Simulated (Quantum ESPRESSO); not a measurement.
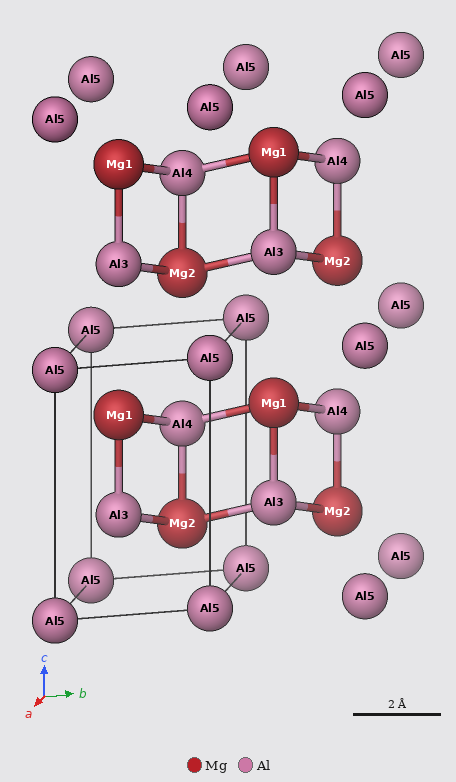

Fig. 1: The structure as given in the input (ball-and-stick view of the cell of the calculation, repeated 1 × 2 × 2, seen slightly off an axis; atoms are numbered from 1 in the order of the input).

Run report: Mg$_{2}$Al$_{3}$, fields calculation (part 1 of 2)

System: Mg$_{2}$Al$_{3}$ (P-3m1, 5 atoms in the cell).
Method: Kohn-Sham DFT of a periodic cell, PBEsol with D3(BJ), GBRV 1.5 PBE, no spin polarisation (Quantum ESPRESSO 7.5).

The structure was made by swapping elements on the sites of another compound; it need not be a known phase.

Input file:
```
&CONTROL
  calculation = 'scf'
  prefix = 'pwscf'
  outdir = './tmp'
  pseudo_dir = './pseudo'
  tprnfor = .true.
  tstress = .true.
  disk_io = 'low'
/
&SYSTEM
  ibrav = 0
  nat = 5
  ntyp = 2
  ecutwfc = 45
  ecutrho = 360
  nbnd = 22
  input_dft = 'pbesol'
  occupations = 'smearing'
  smearing = 'mv'
  degauss = 0.01469973
  vdw_corr = 'grimme-d3'
  dftd3_version = 4
/
&ELECTRONS
  conv_thr = 1d-09
  electron_maxstep = 120
  mixing_beta = 0.5
/
ATOMIC_SPECIES
Mg    24.3050 mg_pbe_v1.4.uspp.F.UPF
Al    26.9815 al_pbe_v1.uspp.F.UPF
CELL_PARAMETERS angstrom
   3.7536466600    0.0000000000    0.0000000000
  -1.8768233300    3.2507533600    0.0000000000
   0.0000000000    0.0000000000    5.9976167100
ATOMIC_POSITIONS crystal
Mg     0.6666666700    0.3333333300    0.7509273300
Mg     0.3333333300    0.6666666700    0.2490726700
Al     0.6666666700    0.3333333300    0.3532644500
Al     0.3333333300    0.6666666700    0.6467355500
Al     0.0000000000    0.0000000000    0.0000000000
K_POINTS automatic
8 8 5 0 0 0
```

File pp_density.in:
```
&INPUTPP
  prefix = 'pwscf'
  outdir = './tmp'
  filplot = 'density.dat'
  plot_num = 0
/
&PLOT
  nfile = 1
  filepp(1) = 'density.dat'
  iflag = 3
  output_format = 6
  fileout = 'density.cube'
/
```

File pp_potential.in:
```
&INPUTPP
  prefix = 'pwscf'
  outdir = './tmp'
  filplot = 'potential.dat'
  plot_num = 11
/
&PLOT
  nfile = 1
  filepp(1) = 'potential.dat'
  iflag = 3
  output_format = 6
  fileout = 'potential.cube'
/
```

File pp_potential_ks.in:
```
&INPUTPP
  prefix = 'pwscf'
  outdir = './tmp'
  filplot = 'potential_ks.dat'
  plot_num = 1
/
&PLOT
  nfile = 1
  filepp(1) = 'potential_ks.dat'
  iflag = 3
  output_format = 6
  fileout = 'potential_ks.cube'
/
```

Hardware: 1 thread of AMD EPYC (Zen 3), 16 GiB of memory available, shared host.

Launch command:
```bash
OMP_NUM_THREADS=1 pw.x -in pw.in > pw.out
OMP_NUM_THREADS=1 pp.x -in pp_density.in > pp_density.out
OMP_NUM_THREADS=1 pp.x -in pp_potential.in > pp_potential.out
OMP_NUM_THREADS=1 pp.x -in pp_potential_ks.in > pp_potential_ks.out
```

What the program printed:
```
This program is part of the open-source Quantum ESPRESSO suite
     for quantum simulation of materials; please cite
         "P. Giannozzi et al., J. Phys.:Condens. Matter 21 395502 (2009);
         "P. Giannozzi et al., J. Phys.:Condens. Matter 29 465901 (2017);
         "P. Giannozzi et al., J. Chem. Phys. 152 154105 (2020);
          URL
     in publications or presentations arising from this work. More details at

     IMPORTANT: XC functional enforced from input :
     Exchange-correlation= PBESOL
                           (   1   4  10   8   0   0   0)
     Any further DFT definition will be discarded
     Please, verify this is what you really want

     Message from routine setup:
     using ibrav=0 with symmetry is DISCOURAGED, use correct ibrav instead

     G-vector sticks info
     --------------------
     sticks:   dense  smooth     PW     G-vecs:    dense   smooth      PW
     Sum        1261     637    187                57081    20137    3273

     Using Slab Decomposition

     bravais-lattice index     =            0
     lattice parameter (alat)  =       7.0934  a.u.
     unit-cell volume          =     493.8701 (a.u.)^3
     number of atoms/cell      =            5
     number of atomic types    =            2
     number of electrons       =        29.00
     number of Kohn-Sham states=           22
     kinetic-energy cutoff     =      45.0000  Ry
     charge density cutoff     =     360.0000  Ry
     scf convergence threshold =      1.0E-09
     mixing beta               =       0.5000
     number of iterations used =            8  plain     mixing
     Exchange-correlation= PBESOL
                           (   1   4  10   8   0   0   0)

     celldm(1)=   7.093364  celldm(2)=   0.000000  celldm(3)=   0.000000
     celldm(4)=   0.000000  celldm(5)=   0.000000  celldm(6)=   0.000000

     crystal axes: (cart. coord. in units of alat)
               a(1) = (   1.000000   0.000000   0.000000 )
               a(2) = (  -0.500000   0.866025   0.000000 )
               a(3) = (   0.000000   0.000000   1.597811 )

     reciprocal axes: (cart. coord. in units 2 pi/alat)
               b(1) = (  1.000000  0.577350 -0.000000 )
               b(2) = (  0.000000  1.154701  0.000000 )
               b(3) = (  0.000000 -0.000000  0.625856 )

     PseudoPot. # 1 for Mg read from file:
     mg_pbe_v1.4.uspp.F.UPF
     Pseudo is Ultrasoft, Zval = 10.0
     Generated by new atomic code, or converted to UPF format
     Using radial grid of  821 points,  7 beta functions with:
                l(1) =   0
                l(2) =   0
                l(3) =   0
                l(4) =   1
                l(5) =   1
                l(6) =   2
                l(7) =   2
     Q(r) pseudized with  8 coefficients,  rinner =    1.200   1.200   1.200
                                                       1.200   1.200

     PseudoPot. # 2 for Al read from file:
     al_pbe_v1.uspp.F.UPF
     Pseudo is Ultrasoft + core correction, Zval =  3.0
     Generated by new atomic code, or converted to UPF format
     Using radial grid of  893 points,  3 beta functions with:
                l(1) =   0
                l(2) =   1
                l(3) =   2
     Q(r) pseudized with  8 coefficients,  rinner =    0.900   0.900   0.900
                                                       0.900   0.900

     atomic species   valence    mass     pseudopotential
     Mg               10.00    24.30500     Mg( 1.00)
     Al                3.00    26.98150     Al( 1.00)

     12 Sym. Ops., with inversion, found

   Cartesian axes

     site n.     atom                  positions (alat units)
         1        Mg     tau(   1) = (   0.5000000   0.2886751   1.1998397  )
         2        Mg     tau(   2) = (  -0.0000000   0.5773503   0.3979710  )
         3        Al     tau(   3) = (   0.5000000   0.2886751   0.5644497  )
         4        Al     tau(   4) = (  -0.0000000   0.5773503   1.0333610  )
         5        Al     tau(   5) = (   0.0000000   0.0000000   0.0000000  )

     --------------------------------------------
     DFT-D3 Dispersion Correction (3-body terms):
     --------------------------------------------
       Reference C6 values for interpolation:

         atom   Coordination number   C6
         Mg         0.000          1366.75
         Mg         0.963           902.54
         Mg         1.950           351.12
         Al         0.000          1081.08
         Al         0.965           875.51
         Al         1.931           513.50
         Al         2.915           307.19

       Values used:

         atom   Coordination number  R0_AB[au]  C6      C8
         Mg         9.084            3.292    351.12  31436.69
         Mg         9.084            3.292    351.12  31436.69
         Al         8.318            3.789    307.19  29441.29
         Al         8.318            3.789    307.19  29441.29
         Al         9.036            3.789    307.19  29441.29

         Molecular C6 ( Ry / a.u.^6 ) =      8083.83

     number of k points=    40  Marzari-Vanderbilt smearing, width (Ry)=  0.0147
                       cart. coord. in units 2pi/alat
        k(    1) = (   0.0000000   0.0000000   0.0000000), wk =   0.0062500
        k(    2) = (   0.0000000   0.0000000   0.1251713), wk =   0.0125000
        k(    3) = (   0.0000000   0.0000000   0.2503426), wk =   0.0125000
        k(    4) = (   0.0000000   0.1443376   0.0000000), wk =   0.0375000
        k(    5) = (   0.0000000   0.1443376   0.1251713), wk =   0.0375000
        k(    6) = (   0.0000000   0.1443376   0.2503426), wk =   0.0375000
        k(    7) = (   0.0000000   0.2886751   0.0000000), wk =   0.0375000
        k(    8) = (   0.0000000   0.2886751   0.1251713), wk =   0.0375000
        k(    9) = (   0.0000000   0.2886751   0.2503426), wk =   0.0375000
        k(   10) = (   0.0000000   0.4330127   0.0000000), wk =   0.0375000
        k(   11) = (   0.0000000   0.4330127   0.1251713), wk =   0.0375000
        k(   12) = (   0.0000000   0.4330127   0.2503426), wk =   0.0375000
        k(   13) = (   0.0000000  -0.5773503   0.0000000), wk =   0.0187500
        k(   14) = (   0.0000000  -0.5773503   0.1251713), wk =   0.0375000
        k(   15) = (   0.0000000  -0.5773503   0.2503426), wk =   0.0375000
        k(   16) = (   0.1250000   0.2165064   0.0000000), wk =   0.0375000
        k(   17) = (   0.1250000   0.2165064   0.1251713), wk =   0.0750000
        k(   18) = (   0.1250000   0.2165064   0.2503426), wk =   0.0750000
        k(   19) = (   0.1250000   0.3608439   0.0000000), wk =   0.0750000
        k(   20) = (   0.1250000   0.3608439   0.1251713), wk =   0.0750000
        k(   21) = (   0.1250000   0.3608439   0.2503426), wk =   0.0750000
        k(   22) = (   0.1250000   0.5051815   0.0000000), wk =   0.0750000
        k(   23) = (   0.1250000   0.5051815   0.1251713), wk =   0.0750000
        k(   24) = (   0.1250000   0.5051815   0.2503426), wk =   0.0750000
        k(   25) = (   0.2500000   0.4330127   0.0000000), wk =   0.0375000
        k(   26) = (   0.2500000   0.4330127   0.1251713), wk =   0.0750000
        k(   27) = (   0.2500000   0.4330127   0.2503426), wk =   0.0750000
        k(   28) = (   0.2500000   0.5773503   0.0000000), wk =   0.0375000
        k(   29) = (   0.2500000   0.5773503   0.1251713), wk =   0.0750000
        k(   30) = (   0.2500000   0.5773503   0.2503426), wk =   0.0750000
        k(   31) = (   0.0000000   0.1443376  -0.1251713), wk =   0.0375000
        k(   32) = (   0.0000000   0.1443376  -0.2503426), wk =   0.0375000
        k(   33) = (   0.0000000   0.2886751  -0.1251713), wk =   0.0375000
        k(   34) = (   0.0000000   0.2886751  -0.2503426), wk =   0.0375000
        k(   35) = (   0.0000000   0.4330127  -0.1251713), wk =   0.0375000
        k(   36) = (   0.0000000   0.4330127  -0.2503426), wk =   0.0375000
        k(   37) = (  -0.1250000   0.3608439  -0.1251713), wk =   0.0750000
        k(   38) = (  -0.1250000   0.3608439  -0.2503426), wk =   0.0750000
        k(   39) = (  -0.1250000   0.5051815  -0.1251713), wk =   0.0750000
        k(   40) = (  -0.1250000   0.5051815  -0.2503426), wk =   0.0750000

     Dense  grid:    57081 G-vectors     FFT dimensions: (  45,  45,  72)

     Smooth grid:    20137 G-vectors     FFT dimensions: (  32,  32,  50)

     Initial potential from superposition of free atoms

     starting charge      28.3921, renormalised to      29.0000
     Starting wfcs are   22 randomized atomic wfcs

     Self-consistent Calculation

     iteration #  1     ecut=    45.00 Ry     beta= 0.50
     Davidson diagonalization with overlap
     ethr =  1.00E-02,  avg # of iterations =  5.1

     Threshold (ethr) on eigenvalues was too large:
     Diagonalizing with lowered threshold

     Davidson diagonalization with overlap
     ethr =  9.01E-04,  avg # of iterations =  1.1

     total energy              =    -269.63458900 Ry
     estimated scf accuracy    <       0.25096135 Ry

     iteration #  2     ecut=    45.00 Ry     beta= 0.50
     Davidson diagonalization with overlap
     ethr =  8.65E-04,  avg # of iterations =  2.3

     total energy              =    -269.64917364 Ry
     estimated scf accuracy    <       0.08595176 Ry

     iteration #  3     ecut=    45.00 Ry     beta= 0.50
     Davidson diagonalization with overlap
     ethr =  2.96E-04,  avg # of iterations =  2.6

     total energy              =    -269.66819174 Ry
     estimated scf accuracy    <       0.04640864 Ry

     iteration #  4     ecut=    45.00 Ry     beta= 0.50
     Davidson diagonalization with overlap
     ethr =  1.60E-04,  avg # of iterations =  2.4

     total energy              =    -269.67422102 Ry
     estimated scf accuracy    <       0.00081464 Ry

     iteration #  5     ecut=    45.00 Ry     beta= 0.50
     Davidson diagonalization with overlap
     ethr =  2.81E-06,  avg # of iterations =  6.6

     total energy              =    -269.67427018 Ry
     estimated scf accuracy    <       0.00004751 Ry

     iteration #  6     ecut=    45.00 Ry     beta= 0.50
     Davidson diagonalization with overlap
     ethr =  1.64E-07,  avg # of iterations =  1.9

     total energy              =    -269.67428064 Ry
     estimated scf accuracy    <       0.00000409 Ry

     iteration #  7     ecut=    45.00 Ry     beta= 0.50
     Davidson diagonalization with overlap
     ethr =  1.41E-08,  avg # of iterations =  1.4

     total energy              =    -269.67428126 Ry
     estimated scf accuracy    <       0.00000003 Ry

     iteration #  8     ecut=    45.00 Ry     beta= 0.50
     Davidson diagonalization with overlap
     ethr =  8.95E-11,  avg # of iterations =  2.7

     total energy              =    -269.67428128 Ry
     estimated scf accuracy    <          2.7E-09 Ry

     iteration #  9     ecut=    45.00 Ry     beta= 0.50
     Davidson diagonalization with overlap
     ethr =  9.31E-12,  avg # of iterations =  2.0

     End of self-consistent calculation

          k = 0.0000 0.0000 0.0000 (  2539 PWs)   bands (ev):

   -66.2815 -66.2811 -33.1094 -33.1094 -33.1080 -33.1080 -33.0779 -33.0697
    -1.6950   2.3533   2.3587  10.0482  10.0482  10.8214  10.8214  12.8358
    13.1053  13.8929  13.8929  14.3042  14.3304  14.4631

          k = 0.0000 0.0000 0.1252 (  2508 PWs)   bands (ev):

   -66.2814 -66.2811 -33.1093 -33.1093 -33.1081 -33.1081 -33.0771 -33.0703
    -1.5327   0.9367   4.0497  10.1141  10.1141  10.7756  10.9564  10.9564
    12.9141  12.9141  13.6024  13.6610  13.6610  14.4288

          k = 0.0000 0.0000 0.2503 (  2508 PWs)   bands (ev):

   -66.2813 -66.2812 -33.1089 -33.1089 -33.1084 -33.1084 -33.0752 -33.0724
    -1.0636  -0.1656   5.9193   8.5028  10.2396  10.2396  11.3551  11.3551
    12.0053  12.0053  12.9517  12.9517  13.7609  14.7268

          k = 0.0000 0.1443 0.0000 (  2529 PWs)   bands (ev):

   -66.2814 -66.2810 -33.1102 -33.1097 -33.1089 -33.1082 -33.0775 -33.0698
    -1.4767   2.5489   2.5700   8.2890   9.1961  10.3458  11.6091  11.9427
    12.5049  12.8992  13.3855  13.8614  14.0428  14.5665

          k = 0.0000 0.1443 0.1252 (  2530 PWs)   bands (ev):

   -66.2814 -66.2811 -33.1101 -33.1095 -33.1090 -33.1083 -33.0768 -33.0705
    -1.3150   1.1459   4.2458   8.4505   9.2788   9.9226  10.7951  11.6452
    12.1776  12.4864  12.9426  13.9131  14.7032  15.0057

          k = 0.0000 0.1443 0.2503 (  2530 PWs)   bands (ev):

   -66.2813 -66.2812 -33.1098 -33.1094 -33.1092 -33.1087 -33.0749 -33.0724
    -0.8481   0.0488   6.0967   8.6053   8.8429   9.4991   9.5717  10.7057
    12.0956  12.3402  12.7872  14.1142  14.8780  15.4291

          k = 0.0000 0.2887 0.0000 (  2533 PWs)   bands (ev):

   -66.2813 -66.2810 -33.1123 -33.1110 -33.1103 -33.1086 -33.0765 -33.0703
    -0.8267   3.1151   3.1909   5.9411   8.3333   8.8977   9.6502  11.0534
    11.6393  11.9910  13.1724  13.9186  14.9823  15.1229

          k = 0.0000 0.2887 0.1252 (  2535 PWs)   bands (ev):

   -66.2813 -66.2810 -33.1122 -33.1112 -33.1102 -33.1088 -33.0759 -33.0709
    -0.6668   1.7605   4.8272   6.0717   7.9671   8.4454  10.4826  10.7216
    11.1512  12.2604  12.7843  12.9288  15.4356  15.5447

          k = 0.0000 0.2887 0.2503 (  2521 PWs)   bands (ev):

   -66.2812 -66.2811 -33.1120 -33.1115 -33.1097 -33.1092 -33.0744 -33.0723
    -0.2070   0.6845   6.3985   6.6156   7.2147   8.7928   9.2911   9.7680
    11.1501  11.5926  13.4963  14.1922  15.5871  15.9509

          k = 0.0000 0.4330 0.0000 (  2513 PWs)   bands (ev):

   -66.2812 -66.2809 -33.1143 -33.1131 -33.1110 -33.1090 -33.0752 -33.0711
     0.2377   3.3375   4.1729   4.5828   7.1650   7.5569   7.7990  10.1820
    11.2949  11.4148  12.9418  13.5652  15.7533  16.0925

          k = 0.0000 0.4330 0.1252 (  2523 PWs)   bands (ev):

   -66.2811 -66.2810 -33.1143 -33.1132 -33.1108 -33.1092 -33.0748 -33.0715
     0.3955   2.6397   4.0558   5.6847   6.0732   7.9244   9.0419  10.1451
    10.2183  12.1183  12.7962  12.9486  14.9434  16.5924
```

Cost: the Quantum ESPRESSO run behind this (5 atoms in its input) took 38 s of wall time on one thread of AMD EPYC 7R13 (Zen 3). The machine was shared, so the time is rough.
